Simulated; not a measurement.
# Neighbours in SnS, shell by shell

Herzenbergite (SnS) (space group Cmcm, No. 63), a = 4.038 Å, b = 11.306 Å and c = 4.039 Å. The picture shows the structure after relaxing cell and atoms with PBEsol.

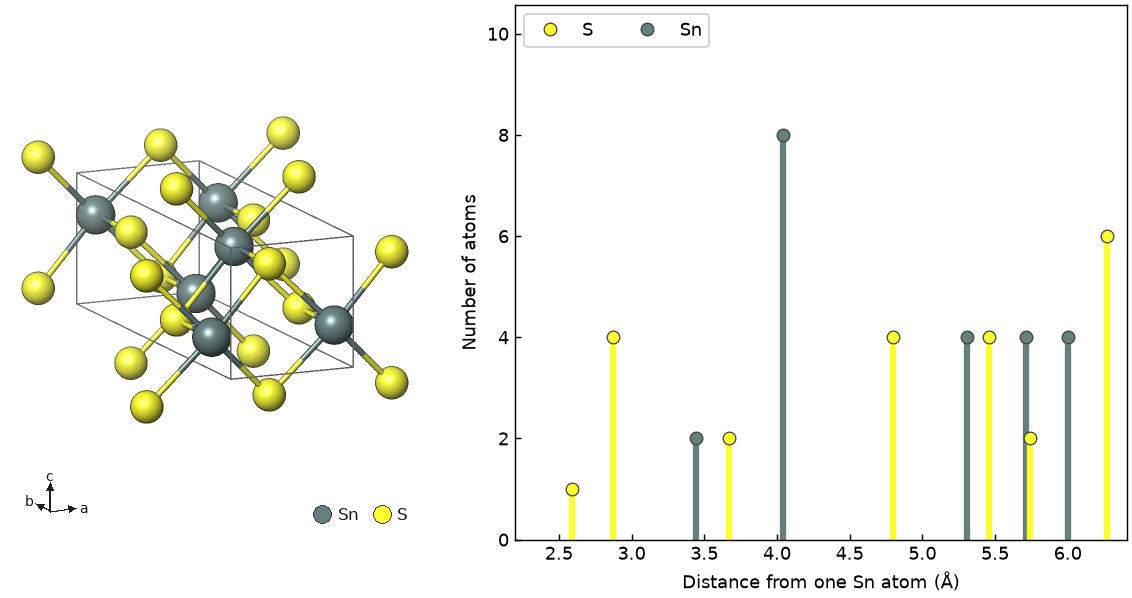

Counting outward from one Sn, the atoms come in shells: 1 S at 2.59 Å, 4 S at 2.87 Å, 2 Sn at 3.44 Å and 2 S at 3.67 Å. A pair distribution function has its peaks at these distances, each broadened by the atoms' motion. The nearest other Sn atoms lie 3.44 Å away, 1.33 times as far as the first shell.

| distance (Å) | element | atoms |
| --- | --- | --- |
| 2.588 | S | 1 |
| 2.869 | S | 4 |
| 3.442 | Sn | 2 |
| 3.670 | S | 2 |
| 4.042 | Sn | 8 |
| 4.797 | S | 4 |
| 5.305 | Sn | 4 |
| 5.457 | S | 4 |
| 5.711 | Sn | 4 |
| 5.742 | S | 2 |
| 6.002 | Sn | 4 |
| 6.268 | S | 6 |

Run time: 13 s on 4 threads of Arm Neoverse V2, shared host (cell relaxation, PBEsol, SnS, 4 atoms, k-mesh 8×8×8, cutoff 420 eV).
